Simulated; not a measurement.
# Ta2Sn: a trial structure relaxed, part 2 of 3

Where does this trial cell of Ta2Sn go when cell and atoms are let free?

DFT PBE, scalar-relativistic, plane waves, PAW. The steps go on from the part before.

**3. Coarse relaxation**

File input.yaml:

```yaml
crystal:
  lattice:
    - [5.10044824, 0.0, 0.0]
    - [0.0, 5.10044824, 0.0]
    - [0.0, 0.0, 5.10044824]
  atoms:
    - { symbol: Ta, position: [0.25, 0.25, 0.75] }
    - { symbol: Ta, position: [0.75, 0.25, 0.25] }
    - { symbol: Ta, position: [0.25, 0.75, 0.25] }
    - { symbol: Ta, position: [0.75, 0.75, 0.75] }
    - { symbol: Sn, position: [0.0, 0.0, 0.0] }
    - { symbol: Sn, position: [0.5, 0.5, 0.5] }
basis:
  ecutwfc: 420
kpoints:
  mp_grid: { grid: [4, 4, 4] }
hamiltonian:
  xc: pbe
scf:
  occupations: { method: gaussian, width: 0.1 }
  lower_state_search: "off"
output:
  forces: true
  stress: true
  eigenvalues: true
relax:
  adjacent_minimum: "off"
  f_tol: 0.04
  max_steps: 70
  cell: { stress_tol: 0.4 }
```

Started as:

```
$ dft run input.yaml --threads 1 --pin off --max-ram 2560MiB --backend cpu --events-out ev --progress --plain --runs-dir out
```

Log:

```text
Warning: RAYON_NUM_THREADS=1 ignored (pool sized by the plan → 1); use --threads N
Engine: dft, x86_64-unknown-linux-gnu
Pseudopotentials: kind: paw
Pseudopotential: Ta, paw, valence charge 13, recommended cutoff 420 eV (normal), Ta.paw
Pseudopotential: Sn, paw, valence charge 14, recommended cutoff 420 eV (normal), Sn.paw
Functional definition: PBE
  parameter kappa = 0.804
  parameter beta = 0.06672455060314922
  exchange = pbe_x(kappa = kappa, mu = beta*pi^2/3)
  correlation = pbe_c(beta = beta)
Crystal: 6 atoms, lattice volume = 132.686 Å³
Basis set: ecut = 420 eV, 2553 PW (Γ), exchange–correlation on 72×72×72 points (8 copies of the dense FFT grid, shifted against one another)
Bands: 48, of which v1, the nominal top of the filled ones, is band 40 counted from 1 (39 counted from 0)
Symmetry: 48 space group operations
Space group: Pn-3m (ITA 224), of the structure as read, at distance tolerance 5.1e-5 Å
k-points: 10 of 64
Non-local potential: Ta, projectors of the file, l = 0: 3, l = 1: 2, l = 2: 2, l = 3: 1
Non-local potential: Sn, projectors of the file, l = 0: 2, l = 1: 2, l = 2: 2, l = 3: 2
PAW form: soft (Blöchl's): semilocal exchange-correlation on the pseudo side does not see the compensation charge
PAW one-centre angular grid: Ta, 590 points (default); XC on 64 Gauss nodes
PAW one-centre angular grid: Sn, 590 points (default); XC on 64 Gauss nodes
Initial density: superposition of atomic densities (neutral atoms: chi_scale 0, normalization atom), corrected by the library's trained network
Initial wavefunctions: pseudopotential atomic-orbital guess
Functional: x = pbe(κ = 0.804, μ = 0.2195149727645171), c = pbe(β = 0.06672455060314922)
SCF iter   1: F=—  HF=-51748.537306 eV  |F-HF|=—  |Δ(HF+E_count)|=         —  Δρ=4.40e-3  dr2=1.62e-2  ethr=1.77e-3  ⟨swp⟩=6.7  Hψ=1983  notcnv=0
preconditioner: auto → Kerker (q_TF=auto, 2.508 Å⁻¹)  [metal: Δε(μ)=0.017 eV  Ē_g=4.334 eV  σ=0.100 eV  W_gap=0.09  n_scr=32 (ndim 8)  ℏωp=17.1 eV  f_vac=0.000  D(μ)=10.81/eV (n_scr^D=122)]
SCF iter   2: F=—  HF=-51748.537834 eV  |F-HF|=—  |Δ(HF+E_count)|=   5.28e-4  Δρ=2.33e-3  dr2=5.14e-3  ethr=2.02e-5  ⟨swp⟩=2.0  Hψ=888  notcnv=0
SCF iter   3: F=—  HF=-51748.538129 eV  |F-HF|=—  |Δ(HF+E_count)|=   2.96e-4  Δρ=6.76e-4  dr2=6.61e-4  ethr=6.43e-6  ⟨swp⟩=2.4  Hψ=862  notcnv=0
SCF iter   4: F=—  HF=-51748.538102 eV  |F-HF|=—  |Δ(HF+E_count)|=   2.77e-5  Δρ=1.63e-4  dr2=4.67e-5  ethr=8.26e-7  ⟨swp⟩=2.6  Hψ=698  notcnv=0
SCF iter   5: F=—  HF=-51748.538168 eV  |F-HF|=—  |Δ(HF+E_count)|=   6.65e-5  Δρ=4.03e-5  dr2=2.32e-6  ethr=5.84e-8  ⟨swp⟩=2.0  Hψ=537  notcnv=0
SCF iter   6: F=—  HF=-51748.538168 eV  |F-HF|=—  |Δ(HF+E_count)|=   1.61e-7  Δρ=8.48e-6  dr2=1.00e-7  ethr=1.25e-10  ⟨swp⟩=8.2  Hψ=2460  notcnv=0
SCF iter   7: F=-51748.538168 eV  HF=-51748.538168 eV  |F-HF|=7.93e-10  |Δ(HF+E_count)|=   4.38e-8  Δρ=2.28e-6  dr2=8.71e-9  ethr=1.25e-10  ⟨swp⟩=4.0  Hψ=1455  notcnv=0
SCF 1 converged in 7 iterations: F = -51748.538168 eV  dr2 = 8.71e-9
relax step   1: F+E_penalty+E_count = -51748.53816834 eV  Δ(F+E_penalty+E_count) = +0.000e0 eV  max|allowed force component| = 3.084e-18 eV/Å  Δτ_max = 0.0000 Å  P = +60.681 GPa  Ω = 132.686 Å³  (7 SCF iters, dr2 threshold 1.00e-7 eV, accepted)
Crystal: 6 atoms, lattice volume = 153.053 Å³
Basis set: ecut = 420 eV, 2945 PW (Γ), exchange–correlation on 72×72×72 points (8 copies of the dense FFT grid, shifted against one another)
Initial density: handed on by an earlier stage of this run
Initial wavefunctions: those handed on with the density
iter 1 solved again at ethr=2.00e-4 eV; its pass at ethr=3.10e-3 eV (dr2=1.60e-1 eV) is discarded
SCF iter   1: F=—  HF=-51754.126325 eV  |F-HF|=—  |Δ(HF+E_count)|=         —  Δρ=8.51e-3  dr2=1.57e-1  ethr=2.00e-4  ⟨swp⟩=1.0  Hψ=2777  notcnv=0
preconditioner: auto → Kerker (q_TF=auto, 2.449 Å⁻¹)  [metal: Δε(μ)=0.022 eV  Ē_g=3.953 eV  σ=0.100 eV  W_gap=0.12  n_scr=32 (ndim 8)  ℏωp=15.9 eV  f_vac=0.000  D(μ)=12.27/eV (n_scr^D=146)]
SCF iter   2: F=—  HF=-51754.091182 eV  |F-HF|=—  |Δ(HF+E_count)|=   3.51e-2  Δρ=4.55e-3  dr2=4.45e-2  ethr=1.97e-4  ⟨swp⟩=2.1  Hψ=589  notcnv=0
SCF iter   3: F=—  HF=-51754.076318 eV  |F-HF|=—  |Δ(HF+E_count)|=   1.49e-2  Δρ=6.73e-4  dr2=8.43e-4  ethr=5.57e-5  ⟨swp⟩=2.1  Hψ=650  notcnv=0
SCF iter   4: F=—  HF=-51754.076378 eV  |F-HF|=—  |Δ(HF+E_count)|=   6.04e-5  Δρ=2.44e-4  dr2=1.12e-4  ethr=1.05e-6  ⟨swp⟩=2.3  Hψ=765  notcnv=0
SCF iter   5: F=—  HF=-51754.076420 eV  |F-HF|=—  |Δ(HF+E_count)|=   4.19e-5  Δρ=8.57e-5  dr2=1.64e-5  ethr=1.40e-7  ⟨swp⟩=2.0  Hψ=645  notcnv=0
SCF iter   6: F=—  HF=-51754.076420 eV  |F-HF|=—  |Δ(HF+E_count)|=   2.81e-7  Δρ=2.01e-5  dr2=7.39e-7  ethr=2.05e-8  ⟨swp⟩=3.0  Hψ=825  notcnv=0
SCF iter   7: F=-51754.076420 eV  HF=-51754.076420 eV  |F-HF|=3.71e-10  |Δ(HF+E_count)|=   1.35e-8  Δρ=4.31e-6  dr2=3.41e-8  ethr=7.50e-10  ⟨swp⟩=7.0  Hψ=1838  notcnv=0
SCF 2 converged in 7 iterations: F = -51754.076420 eV  dr2 = 3.41e-8
relax step   2: F+E_penalty+E_count = -51754.07642019 eV  Δ(F+E_penalty+E_count) = -5.538e0 eV  max|allowed force component| = 3.759e-18 eV/Å  Δτ_max = 0.0000 Å  P = +29.736 GPa  Ω = 153.053 Å³  energy of the carried Pulay correction = -1.402e-2 eV  (7 SCF iters, dr2 threshold 6.00e-7 eV, accepted)
Crystal: 6 atoms, lattice volume = 175.404 Å³
Basis set: ecut = 420 eV, 3407 PW (Γ), exchange–correlation on 72×72×72 points (8 copies of the dense FFT grid, shifted against one another)
iter 1 solved again at ethr=1.17e-4 eV; its pass at ethr=3.10e-3 eV (dr2=9.32e-2 eV) is discarded
SCF iter   1: F=—  HF=-51756.817589 eV  |F-HF|=—  |Δ(HF+E_count)|=         —  Δρ=6.46e-3  dr2=9.18e-2  ethr=1.17e-4  ⟨swp⟩=1.1  Hψ=2717  notcnv=0
preconditioner: auto → Kerker (q_TF=auto, 2.394 Å⁻¹)  [metal: Δε(μ)=0.055 eV  Ē_g=3.565 eV  σ=0.100 eV  W_gap=0.29  n_scr=32 (ndim 8)  ℏωp=14.8 eV  f_vac=0.000  D(μ)=15.67/eV (n_scr^D=178)]
SCF iter   2: F=—  HF=-51756.798683 eV  |F-HF|=—  |Δ(HF+E_count)|=   1.89e-2  Δρ=3.39e-3  dr2=2.45e-2  ethr=1.15e-4  ⟨swp⟩=2.0  Hψ=545  notcnv=0
SCF iter   3: F=—  HF=-51756.791987 eV  |F-HF|=—  |Δ(HF+E_count)|=   6.70e-3  Δρ=6.21e-4  dr2=7.75e-4  ethr=3.06e-5  ⟨swp⟩=2.0  Hψ=620  notcnv=0
SCF iter   4: F=—  HF=-51756.792103 eV  |F-HF|=—  |Δ(HF+E_count)|=   1.15e-4  Δρ=2.19e-4  dr2=1.20e-4  ethr=9.69e-7  ⟨swp⟩=2.3  Hψ=707  notcnv=0
SCF iter   5: F=—  HF=-51756.791734 eV  |F-HF|=—  |Δ(HF+E_count)|=   3.69e-4  Δρ=7.54e-5  dr2=1.49e-5  ethr=1.50e-7  ⟨swp⟩=2.0  Hψ=676  notcnv=0
SCF iter   6: F=—  HF=-51756.791735 eV  |F-HF|=—  |Δ(HF+E_count)|=   1.23e-6  Δρ=2.03e-5  dr2=9.88e-7  ethr=1.86e-8  ⟨swp⟩=2.6  Hψ=714  notcnv=0
SCF iter   7: F=-51756.791735 eV  HF=-51756.791735 eV  |F-HF|=3.52e-9  |Δ(HF+E_count)|=   1.67e-7  Δρ=4.69e-6  dr2=5.94e-8  ethr=7.50e-10  ⟨swp⟩=7.1  Hψ=1853  notcnv=0
SCF 3 converged in 7 iterations: F = -51756.791735 eV  dr2 = 5.94e-8
relax step   3: F+E_penalty+E_count = -51756.79173525 eV  Δ(F+E_penalty+E_count) = -2.715e0 eV  max|allowed force component| = 1.176e-17 eV/Å  Δτ_max = 0.0000 Å  P = +11.302 GPa  Ω = 175.404 Å³  energy of the carried Pulay correction = -2.729e-2 eV  (7 SCF iters, dr2 threshold 6.00e-7 eV, accepted)
Crystal: 6 atoms, lattice volume = 192.604 Å³
Basis set: ecut = 420 eV, 3791 PW (Γ), exchange–correlation on 72×72×72 points (8 copies of the dense FFT grid, shifted against one another)
iter 1 solved again at ethr=4.11e-5 eV; its pass at ethr=3.10e-3 eV (dr2=3.29e-2 eV) is discarded
SCF iter   1: F=—  HF=-51757.530047 eV  |F-HF|=—  |Δ(HF+E_count)|=         —  Δρ=3.97e-3  dr2=3.36e-2  ethr=4.11e-5  ⟨swp⟩=2.1  Hψ=2448  notcnv=0
preconditioner: auto → Kerker (q_TF=auto, 2.357 Å⁻¹)  [metal: Δε(μ)=0.043 eV  Ē_g=3.295 eV  σ=0.100 eV  W_gap=0.23  n_scr=32 (ndim 8)  ℏωp=14.2 eV  f_vac=0.000  D(μ)=18.53/eV (n_scr^D=250)]
SCF iter   2: F=—  HF=-51757.523872 eV  |F-HF|=—  |Δ(HF+E_count)|=   6.17e-3  Δρ=2.12e-3  dr2=9.41e-3  ethr=4.11e-5  ⟨swp⟩=1.1  Hψ=481  notcnv=0
SCF iter   3: F=—  HF=-51757.522107 eV  |F-HF|=—  |Δ(HF+E_count)|=   1.77e-3  Δρ=4.24e-4  dr2=4.04e-4  ethr=1.18e-5  ⟨swp⟩=2.0  Hψ=617  notcnv=0
SCF iter   4: F=—  HF=-51757.521673 eV  |F-HF|=—  |Δ(HF+E_count)|=   4.34e-4  Δρ=1.34e-4  dr2=5.05e-5  ethr=5.04e-7  ⟨swp⟩=2.4  Hψ=720  notcnv=0
SCF iter   5: F=—  HF=-51757.521674 eV  |F-HF|=—  |Δ(HF+E_count)|=   4.65e-7  Δρ=4.56e-5  dr2=6.75e-6  ethr=6.31e-8  ⟨swp⟩=2.0  Hψ=698  notcnv=0
SCF iter   6: F=—  HF=-51757.521675 eV  |F-HF|=—  |Δ(HF+E_count)|=   1.15e-6  Δρ=1.63e-5  dr2=7.94e-7  ethr=8.44e-9  ⟨swp⟩=2.4  Hψ=715  notcnv=0
SCF iter   7: F=-51757.521675 eV  HF=-51757.521675 eV  |F-HF|=4.94e-8  |Δ(HF+E_count)|=   1.15e-7  Δρ=6.15e-6  dr2=1.29e-7  ethr=7.50e-10  ⟨swp⟩=6.8  Hψ=1905  notcnv=0
SCF 4 converged in 7 iterations: F = -51757.521675 eV  dr2 = 1.29e-7
relax step   4: F+E_penalty+E_count = -51757.52167502 eV  Δ(F+E_penalty+E_count) = -7.299e-1 eV  max|allowed force component| = 1.966e-17 eV/Å  Δτ_max = 0.0000 Å  P = +3.077 GPa  Ω = 192.604 Å³  energy of the carried Pulay correction = -3.628e-2 eV  (7 SCF iters, dr2 threshold 6.00e-7 eV, accepted)
Crystal: 6 atoms, lattice volume = 202.488 Å³
Basis set: ecut = 420 eV, 3911 PW (Γ), exchange–correlation on 72×72×72 points (8 copies of the dense FFT grid, shifted against one another)
iter 1 solved again at ethr=1.13e-5 eV; its pass at ethr=3.10e-3 eV (dr2=9.04e-3 eV) is discarded
SCF iter   1: F=—  HF=-51757.602090 eV  |F-HF|=—  |Δ(HF+E_count)|=         —  Δρ=2.10e-3  dr2=9.39e-3  ethr=1.13e-5  ⟨swp⟩=3.0  Hψ=2788  notcnv=0
preconditioner: auto → Kerker (q_TF=auto, 2.337 Å⁻¹)  [metal: Δε(μ)=0.018 eV  Ē_g=3.129 eV  σ=0.100 eV  W_gap=0.10  n_scr=32 (ndim 8)  ℏωp=13.8 eV  f_vac=0.000  D(μ)=20.03/eV (n_scr^D=250)]
SCF iter   2: F=—  HF=-51757.600431 eV  |F-HF|=—  |Δ(HF+E_count)|=   1.66e-3  Δρ=1.08e-3  dr2=2.49e-3  ethr=1.13e-5  ⟨swp⟩=1.0  Hψ=480  notcnv=0
SCF iter   3: F=—  HF=-51757.600041 eV  |F-HF|=—  |Δ(HF+E_count)|=   3.90e-4  Δρ=2.20e-4  dr2=1.10e-4  ethr=3.11e-6  ⟨swp⟩=2.4  Hψ=658  notcnv=0
SCF iter   4: F=—  HF=-51757.599633 eV  |F-HF|=—  |Δ(HF+E_count)|=   4.08e-4  Δρ=5.33e-5  dr2=8.58e-6  ethr=1.38e-7  ⟨swp⟩=2.4  Hψ=679  notcnv=0
SCF iter   5: F=—  HF=-51757.599635 eV  |F-HF|=—  |Δ(HF+E_count)|=   1.60e-6  Δρ=1.99e-5  dr2=1.05e-6  ethr=1.07e-8  ⟨swp⟩=2.0  Hψ=661  notcnv=0
SCF iter   6: F=-51757.599635 eV  HF=-51757.599635 eV  |F-HF|=7.14e-9  |Δ(HF+E_count)|=   1.18e-7  Δρ=6.79e-6  dr2=1.56e-7  ethr=7.50e-10  ⟨swp⟩=6.4  Hψ=1814  notcnv=0
SCF 5 converged in 6 iterations: F = -51757.599635 eV  dr2 = 1.56e-7
relax step   5: F+E_penalty+E_count = -51757.59963473 eV  Δ(F+E_penalty+E_count) = -7.796e-2 eV  max|allowed force component| = 7.806e-18 eV/Å  Δτ_max = 0.0000 Å  P = -0.263 GPa  Ω = 202.488 Å³  energy of the carried Pulay correction = -4.105e-2 eV  (6 SCF iters, dr2 threshold 6.00e-7 eV, accepted)
Basis set: ecut = 420 eV, 3911 PW (Γ), exchange–correlation on 80×80×80 points (8 copies of the dense FFT grid, shifted against one another)
Initial wavefunctions: pseudopotential atomic-orbital guess (no wavefunctions were taken with the density)
iter 1 solved again at ethr=4.70e-7 eV; its pass at ethr=3.10e-3 eV (dr2=3.76e-4 eV) is discarded
SCF iter   1: F=—  HF=-51757.660787 eV  |F-HF|=—  |Δ(HF+E_count)|=         —  Δρ=8.90e-4  dr2=1.99e-4  ethr=4.70e-7  ⟨swp⟩=3.9  Hψ=3016  notcnv=0
preconditioner: auto → Kerker (q_TF=auto, 2.337 Å⁻¹)  [metal: Δε(μ)=0.023 eV  Ē_g=3.125 eV  σ=0.100 eV  W_gap=0.13  n_scr=32 (ndim 8)  ℏωp=13.8 eV  f_vac=0.000  D(μ)=20.17/eV (n_scr^D=250)]
SCF iter   2: F=—  HF=-51757.665961 eV  |F-HF|=—  |Δ(HF+E_count)|=   5.17e-3  Δρ=4.41e-4  dr2=3.69e-5  ethr=2.49e-7  ⟨swp⟩=2.0  Hψ=666  notcnv=0
SCF iter   3: F=—  HF=-51757.667793 eV  |F-HF|=—  |Δ(HF+E_count)|=   1.83e-3  Δρ=8.36e-5  dr2=2.14e-6  ethr=4.61e-8  ⟨swp⟩=2.0  Hψ=683  notcnv=0
SCF iter   4: F=—  HF=-51757.667841 eV  |F-HF|=—  |Δ(HF+E_count)|=   4.85e-5  Δρ=7.58e-6  dr2=8.44e-8  ethr=2.67e-9  ⟨swp⟩=2.2  Hψ=678  notcnv=0
SCF iter   5: F=—  HF=-51757.667842 eV  |F-HF|=—  |Δ(HF+E_count)|=   2.74e-7  Δρ=1.08e-6  dr2=4.61e-9  ethr=1.06e-10  ⟨swp⟩=2.5  Hψ=764  notcnv=0
SCF iter   6: F=-51757.667842 eV  HF=-51757.667842 eV  |F-HF|=4.37e-11  |Δ(HF+E_count)|=  1.38e-10  Δρ=2.90e-7  dr2=2.70e-10  ethr=4.80e-12  ⟨swp⟩=5.0  Hψ=1597  notcnv=0
SCF 6 converged in 6 iterations: F = -51757.667842 eV  dr2 = 2.70e-10
relax step   6: F+E_penalty+E_count = -51757.66784176 eV  Δ(F+E_penalty+E_count) = -6.821e-2 eV  max|allowed force component| = 9.155e-18 eV/Å  Δτ_max = 0.0000 Å  P = +0.058 GPa  Ω = 202.488 Å³  stress off target by 5.85e-2 GPa  SCF on the basis re-selected at this cell (its energy is not comparable with the rows above)  (6 SCF iters)
basis re-selected at this cell: Δ(F+E_penalty+E_count) = -6.821e-2 eV, ΔP = +0.321 GPa vs the last step (what re-selecting the basis moved, of the pressure what is left beyond the Pulay correction that the steps carried, after the strain that the cell walked since its last selection, with what the two solves' SCF thresholds leave and, on support functions, any second-order correction that the steps lacked; it is no measure of the basis error at this ecutwfc). The dense FFT grid was sized anew with the basis: this SCF ran on 40×40×40 points, the steps before it on 36×36×36, so part of this shift can come from that change (see relax.cell in the input reference). This SCF's stress stands 5.85e-2 GPa from its target on what of the cell is left free (relax.cell.stress_tol is 4.00e-1 GPa) and its largest allowed force component is 9.16e-18 eV/Å (relax.f_tol is 4.00e-2 eV/Å): within both
SCF converged after 6 iterations
Free energy (F): -51757.667842 eV
Harris-Foulkes:  -51757.667842 eV  (|F-HF|=4.37e-11)
Internal energy: -51757.567031 eV  (E = F + TS)
E sigma→0 (E₀):  -51757.617436 eV
Entropy (-TS):   -0.100811 eV (-16.802 meV/atom)
Fermi energy:    8.316520 eV
--- Per-component energies (eV) ---
  E_band       = -1228.911235
  E_kinetic    = 1820.784536
  E_local      = -6755.077065  (includes V_loc(G=0)·N_el)
  E_nonlocal   = -8.113253
  E_hartree    = 2929.331851
  E_xc         = -1622.625615
  E_vxc        = -986.535020  (∫ρ·V_xc dr)
  E_paw        = -41856.848985  (= ΣΔE_a)
  E_vpaw       = -1158.634235  (= ΣTr[D̂ρ^β])
  E_aug_tail   = 0.000625  (compensation charges beyond the density's cutoff)
  E_ewald      = -6265.019125
  E_smearing   = -0.100811  (= −TS)
  E_closure    = 0.000000  (closes the sum)
  Σ components = -51757.667842   (vs F -51757.667842, Δ=0.00e0)
--- Forces (eV/Å), atoms counted from 1 ---
  atom   1  Ta    -0.00000000    -0.00000000    -0.00000000
  atom   2  Ta     0.00000000     0.00000000     0.00000000
  atom   3  Ta    -0.00000000     0.00000000    -0.00000000
  atom   4  Ta     0.00000000    -0.00000000     0.00000000
  atom   5  Sn    -0.00000000     0.00000000     0.00000000
  atom   6  Sn     0.00000000    -0.00000000    -0.00000000
  max |Σ_I F_I| component: 2.31e-18 eV/Å
--- Stress (GPa, compression-positive) ---
        0.058468      -0.000000      -0.000000
       -0.000000       0.058468      -0.000000
       -0.000000      -0.000000       0.058468
  P = ⅓ Tr σ = 0.0585 GPa (0.585 kbar)
--- Band table (eV; the first three rows and the last of 10) ---
  k-point 0: bands = ["-60.6641", "-60.6633", "-60.6633", "-60.6633", "-27.1671", "-27.1671", "-27.1534", "-27.1534", "-27.1534", "-27.1494", "-27.1494", "-27.1494", "-27.0924", "-27.0724", "-27.0724", "-27.0724", "-12.7469", "-12.7469", "-12.7469", "-12.6467", "-12.6467", "-12.6467", "-12.6339", "-12.6339", "-12.6165", "-12.6165", "-0.7637", "1.6891", "4.4890", "4.4890", "4.4890", "5.5878", "7.2455", "7.2455", "7.7280", "7.7280", "7.7280", "8.6258", "8.6258", "8.6258", "8.9095", "8.9095", "8.9202", "8.9202", "9.0256", "9.0256", "9.0256", "9.2458"]
  k-point 1: bands = ["-60.6640", "-60.6634", "-60.6633", "-60.6633", "-27.1651", "-27.1645", "-27.1554", "-27.1530", "-27.1530", "-27.1520", "-27.1498", "-27.1498", "-27.0895", "-27.0754", "-27.0724", "-27.0724", "-12.7444", "-12.7444", "-12.7327", "-12.6622", "-12.6494", "-12.6494", "-12.6314", "-12.6309", "-12.6191", "-12.6189", "-0.5069", "1.1432", "4.7687", "4.7687", "4.9351", "5.6775", "6.9888", "6.9888", "7.0209", "7.3574", "7.5281", "8.2475", "8.2475", "8.2659", "8.3018", "8.4706", "8.9795", "9.0593", "9.0945", "9.0986", "9.0986", "9.2758"]
  k-point 2: bands = ["-60.6637", "-60.6637", "-60.6633", "-60.6633", "-27.1602", "-27.1602", "-27.1582", "-27.1582", "-27.1524", "-27.1524", "-27.1503", "-27.1503", "-27.0825", "-27.0825", "-27.0725", "-27.0725", "-12.7417", "-12.7417", "-12.6979", "-12.6979", "-12.6523", "-12.6523", "-12.6252", "-12.6252", "-12.6247", "-12.6247", "0.2035", "0.2035", "5.3218", "5.3218", "5.5797", "5.5797", "6.0447", "6.0447", "6.9547", "6.9547", "7.7058", "7.7058", "8.2735", "8.2735", "8.6377", "8.6377", "8.6433", "8.6433", "9.1278", "9.1278", "9.1358", "9.1358"]
  k-point 9: bands = ["-60.6637", "-60.6635", "-60.6635", "-60.6635", "-27.1653", "-27.1653", "-27.1653", "-27.1508", "-27.1508", "-27.1485", "-27.1485", "-27.1485", "-27.0933", "-27.0721", "-27.0721", "-27.0721", "-12.7460", "-12.7460", "-12.7460", "-12.6477", "-12.6477", "-12.6477", "-12.6341", "-12.6341", "-12.6158", "-12.6158", "-0.3810", "1.4870", "4.4491", "4.4491", "4.4491", "6.6390", "6.6390", "6.6390", "7.0631", "7.0631", "7.0631", "7.9573", "7.9573", "8.3663", "8.3663", "8.3663", "8.9306", "8.9306", "8.9306", "9.3110", "9.3110", "9.3110"]
--- Relaxed structure (5 steps of the walk, 5 accepted, 1 SCFs on fresh bases) ---
  F+E_penalty+E_count = -51757.66784176 eV   max|allowed force component| = 9.155e-18 eV/Å   (the final SCF, on the basis selected at the relaxed cell)
  cell:  # Å, volume = 202.4877 Å³
    - [5.87218239313425, 3.7876622239615634e-33, 5.39260384428426e-33]
    - [8.923475408994192e-33, 5.87218239313425, 2.0543252740130515e-33]
    - [5.39260384428426e-33, 1.5407439555097887e-33, 5.87218239313425]
  atoms:
    - { symbol: Ta, position: [0.25, 0.25, 0.75] }
    - { symbol: Ta, position: [0.75, 0.25, 0.25] }
    - { symbol: Ta, position: [0.25, 0.75, 0.25] }
    - { symbol: Ta, position: [0.75, 0.75, 0.75] }
    - { symbol: Sn, position: [2.06520559989745e-34, -1.6624485113746462e-35, 3.111738960385112e-35] }
    - { symbol: Sn, position: [0.5, 0.5, 0.5] }
```

It took 66 s on 1 thread of Intel Xeon at 2.50GHz (Skylake/Cascade Lake), shared host; peak memory 0.47 GiB.

Step by step:

| step | E - E(step 1) (eV/cell) | largest force component (eV/Å) | pressure (GPa) | volume (Å³) |
| --- | --- | --- | --- | --- |
| 1 | 0.0000 | 0.0000 | 60.68 | 132.69 |
| 2 | -5.5383 | 0.0000 | 29.74 | 153.05 |
| 3 | -8.2536 | 0.0000 | 11.30 | 175.40 |
| 4 | -8.9835 | 0.0000 | 3.08 | 192.60 |
| 5 | -9.0615 | 0.0000 | -0.26 | 202.49 |
| 6 | -9.1297 | 0.0000 | 0.06 | 202.49 |

Step 1 is the start. Step 6 repeats the geometry before it on a plane-wave basis chosen anew for that cell, so its energy need not be comparable with the rows above.

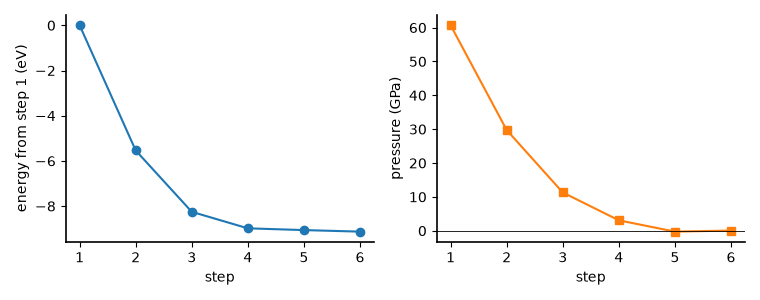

Energy and pressure along the relaxation.

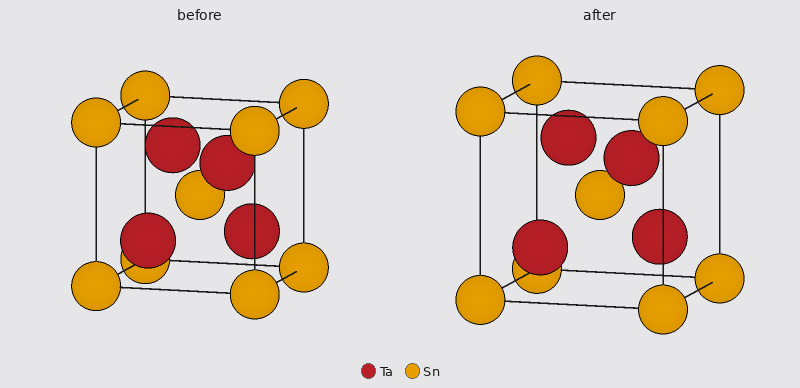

The structure before (left) and after (right) the relaxation, drawn at the same scale.

|  | before | after | change |
| --- | --- | --- | --- |
| a (Å) | 5.100 | 5.872 | +15.1 % |
| b (Å) | 5.100 | 5.872 | +15.1 % |
| c (Å) | 5.100 | 5.872 | +15.1 % |
| volume (Å³/atom) | 22.11 | 33.75 | +52.6 % |
| shortest distance (Å) | 2.209 | 2.543 | +15.1 % |
| space group (0.01 Å) | Pn-3m | Pn-3m | same |

The run keeps the 48 symmetry operations of the start, so it could not have lowered the symmetry.

[end of part 2 of 3]
